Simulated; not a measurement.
The system is GaO (model structure).

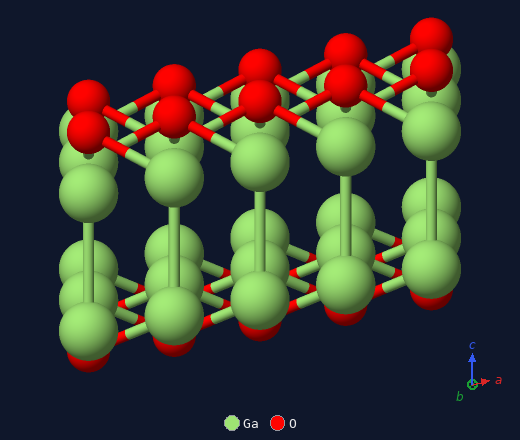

The structure (gallium green, oxygen red). 4×2×1 cells are drawn. Some periodic images of atoms are drawn too.

The cell holds 4 atoms: 2 Ga and 2 O. Cell: a = 3.099 Å, b = 5.368 Å, c = 31.662 Å, α = 90.0°, β = 90.0°, γ = 30.0°. All S replaced by O in a single layer of GaS. Vacuum lies along c.

```xyz
4
Lattice="3.0993 0.0000 0.0000 4.6489 2.6840 0.0000 0.0000 0.0000 31.6620" Properties=species:S:1:pos:R:3
Ga    0.0000    0.0000   11.5773
Ga    0.0000    0.0000    9.0727
O     3.0993    1.7894   12.3096
O     3.0993    1.7894    8.3404
```

Level of theory: DFT, PBE, plane-wave PAW, default files, with spin-orbit coupling, independent-particle optical response without local fields. Settings: response mesh 29×29×1, line width 0.05 eV, cutoff 420 eV, fixed occupations, spin orbit on, geometry relaxed. Values taken over the cell's volume include its vacuum. Excitons and phonon-assisted transitions are missing, and so are local fields; PBE gaps are as a rule too small, which pulls the onset down and the polarisability up.

Question: What does the calculation give for the Im polarisability per area against photon energy?

Light drives vertical transitions, so the absorption sets in only above the least direct gap, 2.18 eV, apart from the broadening. Distinct peaks of the Im polarisability per area, E ∥ x or y stand at 3.75, 6.30 and 11.55 eV; the one at 3.75 eV is strongest. It passes 3 % of its top at 3.15 eV.

The Im polarisability per area, E ∥ x or y has structure finer than the step of the table below, so its rows give means over 1 eV, whole bins alone (the curve runs from 0 to 12 eV). Peaks (eV: height): 3.8: 9.66, 6.3: 3.68, 11.6: 2.52.

Im polarisability per area, E ∥ x or y against photon energy; means over each step:

| photon energy (eV) | Im polarisability per area, E ∥ x or y (Å) |
| --- | --- |
| 2 | 1.5e-4 |
| 3 | 1.25 |
| 4 | 4.16 |
| 5 | 1.22 |
| 6 | 2.41 |
| 7 | 2.62 |
| 8 | 2.63 |
| 9 | 1.39 |
| 10 | 1.89 |
| 11 | 1.57 |

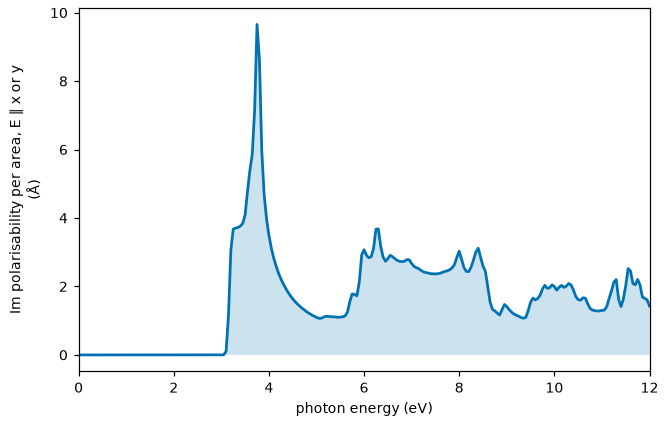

Im polarisability per area, E ∥ x or y against photon energy.

Cost of the run (SCF and optical response, PBE, spin-orbit, GaO, 4 atoms, k-mesh 17×17×1, cutoff 420 eV, dense mesh 29×29×1): 11 min of wall time on 4 threads of Intel Xeon 6975P-C (Granite Rapids), shared host.

[Logs are printed without paths, hosts, clocks, repeated set-up lines and the standing remarks that a program may print on its own settings, such as how far it seeks lower states.]

[Hosts, paths, dates, database ids (printed as entryN), source tags and the programs' standing remarks are cut or masked in the printed files.]
